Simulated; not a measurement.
# V_O in Na₃BrO: formation energy and charge states

An O vacancy (V_O) in Na₃BrO (Pm3̄m), in a supercell of 60 atoms. The total energies were computed with PBEsol. Formation energies are given with chemical potentials of the pure elements. For O this is the O-rich limit, where the defect costs the most; other conditions shift all charge states alike. Each straight piece belongs to one charge state, whose charge is the slope; dots mark the transition levels.

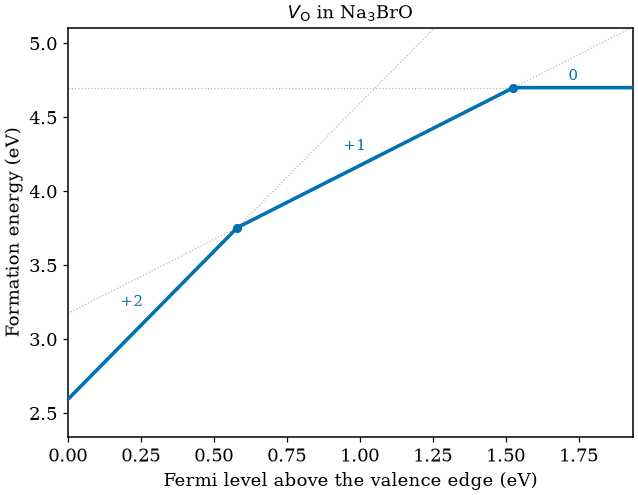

From the valence edge to the conduction edge the lowest charge state goes +2 → +1 → 0. The transition levels are ε(+2/+1) = 0.58 eV and ε(+1/0) = 1.53 eV, counted from the valence edge.

Charge states from +2 to −1 were run. In charge state −1 carriers would sit in a band of the host, so it is left out. The corrections for finite cell size reach 0.77 eV. The gap of 1.94 eV is that of PBEsol, which is as a rule too small; with a hybrid functional levels can move by several tenths of an eV too. The host's structure is taken as given; whether Na₃BrO has it at room conditions isn't tested.

Wall times in the study that this comes from, which may hold more runs than are used here, all on 4 threads of Arm Neoverse V1, shared host:

| run | level | formula | atoms | charge | k-mesh | cutoff | runs | wall time |
| --- | --- | --- | --- | --- | --- | --- | --- | --- |
| SCF | PBEsol | Na3BrO | 5 | 0 | 6×6×6 | 420 eV | 1 | 1.4 s |
| SCF | PBEsol | Na3BrO | 60 | 0 | 1×1×1 | 420 eV | 1 | 5.9 s |
| relaxation of atoms | PBEsol | Na3BrO | 60 | 0 | 1×1×1 | 420 eV | 2 | 7.5 to 74 s each |
| relaxation of atoms | PBEsol, spin-polarised | Na36Br12O11 | 59 | -1 to +1 | 1×1×1 | 420 eV | 2 | 2.3 to 2.4 min each |
| relaxation of atoms | PBEsol | Na36Br12O11 | 59 | 0 to +2 | 1×1×1 | 420 eV | 2 | 65 to 94 s each |
| SCF | PBEsol | Na3BrO | 15 | 0 | 1×2×2 to 2×4×4 | 420 eV | 2 | 2.2 to 4.3 s each |
| SCF and bands | PBEsol | Na3BrO | 5 | 0 | 6×6×6 | 420 eV | 2 | 1.8 s each |
| SCF and fields at the nuclei, from a saved state | PBEsol, spin-polarised | Na36Br12O11 | 59 | -1 to +1 | 2×2×2 | 420 eV | 2 | 3.6 to 3.7 min each |
| SCF, from a saved state | PBEsol | Na36Br12O11 | 59 | 0 to +2 | 2×2×2 | 420 eV | 5 | 85 to 100 s each |
| place-levels (post-processing) | PBEsol | Na36Br12O11 | 59 | 0 | – | – | 1 | 0.47 s |

Each time is that of one step. Some steps read the files of earlier runs, which need not all be listed here.
